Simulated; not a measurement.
GaAs: single-point calculation

- system: GaAs (Imm2, 2 atoms in the cell)
- method: DFT PBEsol, scalar-relativistic, plane waves, PAW, no spin polarisation

The structure derives from an entry of the Crystallography Open Database. It belongs to a series of runs on one base structure; here: band edges of the strained film's bulk. Figures and captions count atoms from 1; the log counts them from 0 in places.

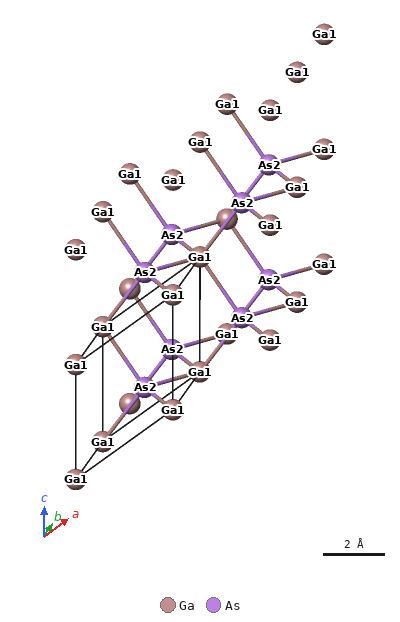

The input geometry (ball-and-stick view of the reduced cell, repeated 2 × 2 × 2, seen slightly off an axis; atoms are numbered from 1 in the order of the input). An atom can appear more than once, as a periodic image. Near neighbours in the periodic cell (some may lie outside the picture): Ga has 4 As at 2.44 to 2.45 Å; As has 4 Ga at 2.44 to 2.45 Å.

Key numbers

| quantity | value |
| --- | --- |
| outcome | converged |
| space group (tolerance 0.01 Å) | Imm2 (44) |
| electrons treated | 28 |
| free energy | −8556.8586 eV |
| Fermi energy | 8.345 eV |
| gap on the k-point mesh | 0.45 eV |
| gap on the band path | 0.45 eV |
| pressure | 0.47 GPa |
| largest force (length of the vector) | under 0.001 eV/Å |
| hardware | 2 threads of Intel Xeon (Granite Rapids), 96 GiB of memory available, shared host |
| wall time | 14 s (CPU time 27 s) |
| peak memory | 0.71 GiB |

The program warns: near-symmetries of the structure were not used.

Input
```yaml
crystal:
  lattice:
    - [3.9832742417, 1.0e-10, -3.66177e-05]
    - [1.0e-10, 5.6332004555, 3.23054e-05]
    - [1.9916186322, -2.8165886939, 2.0058841516]
  atoms:
    - { symbol: Ga, position: [3.148e-07, 0.0005090965, -9.625e-07] }
    - { symbol: As, position: [0.4999996852, 0.7494909035, 9.625e-07] }
basis:
  ecutwfc: 420
kpoints:
  mp_grid: { grid: [9, 6, 17] }
  band_path: { path: [VBM, CBM], npoints: 2 }
hamiltonian:
  xc: pbesol
scf:
  occupations: { method: gaussian, width: 0.02 }
output:
  forces: true
  stress: true
  eigenvalues: true
```

Command:
```bash
dft run input.yaml --threads 2 --pin off --max-ram 5120MiB --backend cpu --events-out ev --progress --plain --runs-dir out
```

The program's output
```
Warning: 3 symmetry operations that the atoms keep within the bar at which the run's group was sought (crystal.symmetry.tolerance 1.0e-5, or twice it) were not taken beside the 1 unitary ones that the detection took (of a slab, those that keep its plane). If the more symmetric cell is meant, write the vectors of crystal.lattice to more decimals, or, with the positions in fractional coordinates, give it by lengths and angles (which lays the cell in the standard orientation, to which the deck's other Cartesian keys then refer), with the lengths that are meant to be equal typed equal, the angles likewise, and each angle that the symmetry fixes typed at its exact value (of a frozen-density pass: in the run whose state it reads). The detection then takes those 3 too, where the atoms keep them as a group. The lattice (crystal.lattice as typed, or as saved on a frozen-density pass laid at its state's geometry) misses each of them by more than the tolerance, the farthest off changing a squared length by the fraction 4.3e-5. The run does not impose them: its cell is that one, or, where this deck is also told that its lattice was moved onto its group, that cell laid onto the operations that were taken. If the cell is strained on purpose, what lies past the tolerance is rightly left out.
Engine: dft, x86_64-unknown-linux-gnu
Pseudopotentials: kind: paw
Pseudopotential: Ga, paw, valence charge 13, recommended cutoff 420 eV (normal), Ga.paw
Pseudopotential: As, paw, valence charge 15, recommended cutoff 420 eV (normal), As.paw
Functional definition: PBEsol
  exchange = pbesol_x
  correlation = pbesol_c
Crystal: 2 atoms, lattice volume = 45.010 Å³
Basis set: ecut = 420 eV, 893 PW (Γ), exchange–correlation on 54×80×54 points (8 copies of the dense FFT grid, shifted against one another)
Bands: 18, of which v1, the nominal top of the filled ones, is band 14 counted from 1 (13 counted from 0)
Symmetry: 1 space group operations
Space group: P1 (ITA 1), of the structure as read, at distance tolerance 3.6e-5 Å
k-points: 460 of 918 (time reversal used)
Non-local potential: Ga, projectors of the file, l = 0: 2, l = 1: 2, l = 2: 3, l = 3: 1
Non-local potential: As, projectors of the file, l = 0: 2, l = 1: 2, l = 2: 3, l = 3: 1
PAW form: soft (Blöchl's): semilocal exchange-correlation on the pseudo side does not see the compensation charge
PAW frozen core: Ga, regenerated for the run's functional, and the local potential with it (the file was generated under x = pbe(κ = 0.804, μ = 0.2195149727645171), c = pbe(β = 0.06672455060314922))
PAW frozen core: As, regenerated for the run's functional, and the local potential with it (the file was generated under x = pbe(κ = 0.804, μ = 0.2195149727645171), c = pbe(β = 0.06672455060314922))
PAW one-centre angular grid: Ga, 590 points (default); XC on 64 Gauss nodes
PAW one-centre angular grid: As, 590 points (default); XC on 64 Gauss nodes
Initial density: superposition of atomic densities (neutral atoms: chi_scale 0, normalization atom), corrected by the library's trained network
Initial wavefunctions: pseudopotential atomic-orbital guess
Functional: x = pbesol(κ = 0.804, μ = 0.12345679012345678), c = pbesol(β = 0.046)
SCF iter   1: F=—  HF=-8556.861691 eV  |F-HF|=—  |Δ(HF+E_count)|=         —  Δρ=3.40e-3  dr2=8.24e-3  ethr=1.77e-3  ⟨swp⟩=6.0  Hψ=38778  notcnv=0
preconditioner: auto → none  [insulator: Δε(μ)=0.435 eV  Ē_g=15.418 eV  σ=0.020 eV  W_gap=1.00  n_scr=14 (ndim 8)  ℏωp=23.5 eV  f_vac=0.088  D(μ)=0.00/eV (n_scr^D=0)  ε∞_Penn≈3.3]
SCF iter   2: F=—  HF=-8556.858597 eV  |F-HF|=—  |Δ(HF+E_count)|=   3.09e-3  Δρ=1.18e-3  dr2=5.71e-4  ethr=2.94e-5  ⟨swp⟩=2.1  Hψ=15891  notcnv=0
SCF iter   3: F=—  HF=-8556.858636 eV  |F-HF|=—  |Δ(HF+E_count)|=   3.92e-5  Δρ=4.39e-4  dr2=8.84e-5  ethr=2.04e-6  ⟨swp⟩=2.0  Hψ=13804  notcnv=0
SCF iter   4: F=—  HF=-8556.858639 eV  |F-HF|=—  |Δ(HF+E_count)|=   2.70e-6  Δρ=2.15e-4  dr2=1.27e-5  ethr=3.16e-7  ⟨swp⟩=2.0  Hψ=12420  notcnv=0
SCF iter   5: F=—  HF=-8556.858645 eV  |F-HF|=—  |Δ(HF+E_count)|=   5.57e-6  Δρ=3.70e-5  dr2=3.48e-7  ethr=4.52e-8  ⟨swp⟩=2.0  Hψ=12420  notcnv=0
SCF iter   6: F=-8556.858645 eV  HF=-8556.858645 eV  |F-HF|=4.97e-10  |Δ(HF+E_count)|=   3.30e-7  Δρ=3.64e-6  dr2=3.98e-9  ethr=3.57e-10  ⟨swp⟩=5.0  Hψ=36317  notcnv=0
SCF 1 converged in 6 iterations: F = -8556.858645 eV  dr2 = 3.98e-9
  greatest PAW one-centre occupation: 0.999 electrons in one spin orbital (limit 2), on the As atom at site 1 (counted from 0), in its partial waves of l = 2
```

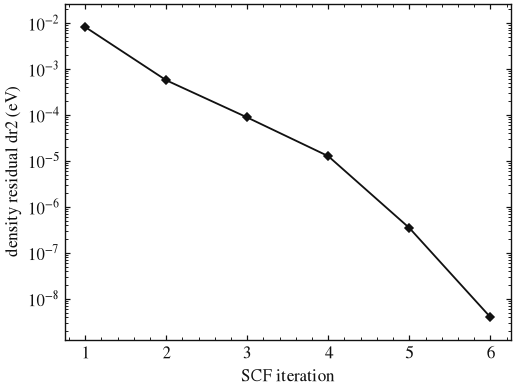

Convergence of the self-consistent field: density residual dr2 against the SCF iteration. The residual falls at every step.

```
NSCF: frozen V_eff on 112 k-points
NSCF: frozen V_eff on 112 k-points
NSCF: frozen V_eff on 112 k-points
NSCF: frozen V_eff on 112 k-points
NSCF: frozen V_eff on 112 k-points
NSCF: frozen V_eff on 44 k-points
NSCF: frozen V_eff on 35 k-points
NSCF: frozen V_eff on 7 k-points
NSCF: frozen V_eff on 7 k-points
NSCF: frozen V_eff on 7 k-points
NSCF: frozen V_eff on 7 k-points
NSCF: frozen V_eff on 7 k-points
NSCF: frozen V_eff on 7 k-points
NSCF: frozen V_eff on 3 k-points
SCF converged after 6 iterations
Free energy (F): -8556.858645 eV
Harris-Foulkes:  -8556.858645 eV  (|F-HF|=4.97e-10)
Internal energy: -8556.858645 eV  (E = F + TS)
E sigma→0 (E₀):  -8556.858645 eV
Fermi energy:    8.345462 eV
--- Per-component energies (eV) ---
  E_band       = -315.028497
  E_kinetic    = 219.525479
  E_local      = -3913.311559  (includes V_loc(G=0)·N_el)
  E_nonlocal   = -242.314181
  E_hartree    = 1969.541474
  E_xc         = -147.326052
  E_vxc        = -137.539595  (∫ρ·V_xc dr)
  E_paw        = -3742.686272  (= ΣΔE_a)
  E_vpaw       = -180.474947  (= ΣTr[D̂ρ^β])
  E_aug_tail   = -0.000101  (compensation charges beyond the density's cutoff)
  E_ewald      = -2702.116839
  E_core_change = 1.829407  (= ΣΔE_core)
  E_smearing   = -0.000000  (= −TS)
  E_closure    = 0.000000  (closes the sum)
  Σ components = -8556.858645   (vs F -8556.858645, Δ=0.00e0)
--- Forces (eV/Å), atoms counted from 1 ---
  atom   1  Ga     0.00000048    -0.00023858     0.00001037
  atom   2  As    -0.00000043     0.00023835    -0.00001035
  max |Σ_I F_I| component: 2.28e-7 eV/Å
--- Stress (GPa, compression-positive) ---
        0.803237       0.000261      -0.000010
        0.000261       0.598207       0.000065
       -0.000010       0.000065       0.000806
  P = ⅓ Tr σ = 0.4674 GPa (4.674 kbar)
--- Band table (eV; the first three rows and the last of 460) ---
  k-point 0: bands = ["-27.0749", "-27.0745", "-27.0736", "-27.0643", "-27.0640", "-6.6891", "-6.6890", "-6.6882", "-6.6087", "-6.6081", "-4.6793", "8.0655", "8.1128", "8.1217", "8.5693", "11.7675", "11.7977", "11.8443"]
  k-point 1: bands = ["-27.0749", "-27.0744", "-27.0735", "-27.0643", "-27.0640", "-6.6980", "-6.6872", "-6.6851", "-6.6088", "-6.6085", "-4.5708", "6.6705", "7.7395", "8.0640", "9.6423", "11.8066", "11.9483", "12.2756"]
  k-point 2: bands = ["-27.0748", "-27.0741", "-27.0733", "-27.0643", "-27.0639", "-6.7195", "-6.6822", "-6.6781", "-6.6101", "-6.6077", "-4.2571", "5.1046", "6.8408", "7.8698", "10.3511", "12.0906", "12.2613", "13.3116"]
  k-point 459: bands = ["-27.0746", "-27.0733", "-27.0725", "-27.0644", "-27.0633", "-6.7898", "-6.6544", "-6.6474", "-6.6223", "-6.6013", "-2.3877", "1.6326", "4.5555", "5.7416", "10.2709", "12.3549", "14.4565", "16.1439"]
```

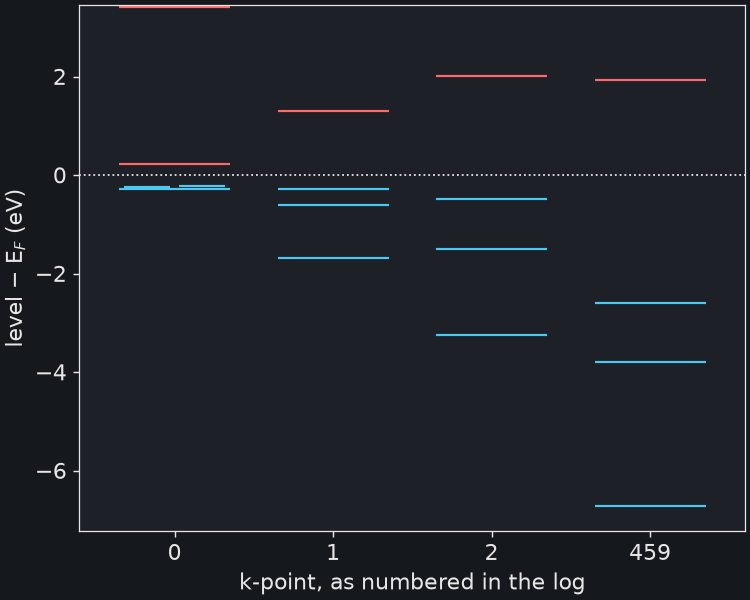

Kohn–Sham levels near the Fermi level (dotted) at the few k-points that the log prints; levels within 0.02 eV of each other stand side by side. Among these points the highest filled and lowest empty levels are 0.45 eV apart, which is the gap on the mesh.
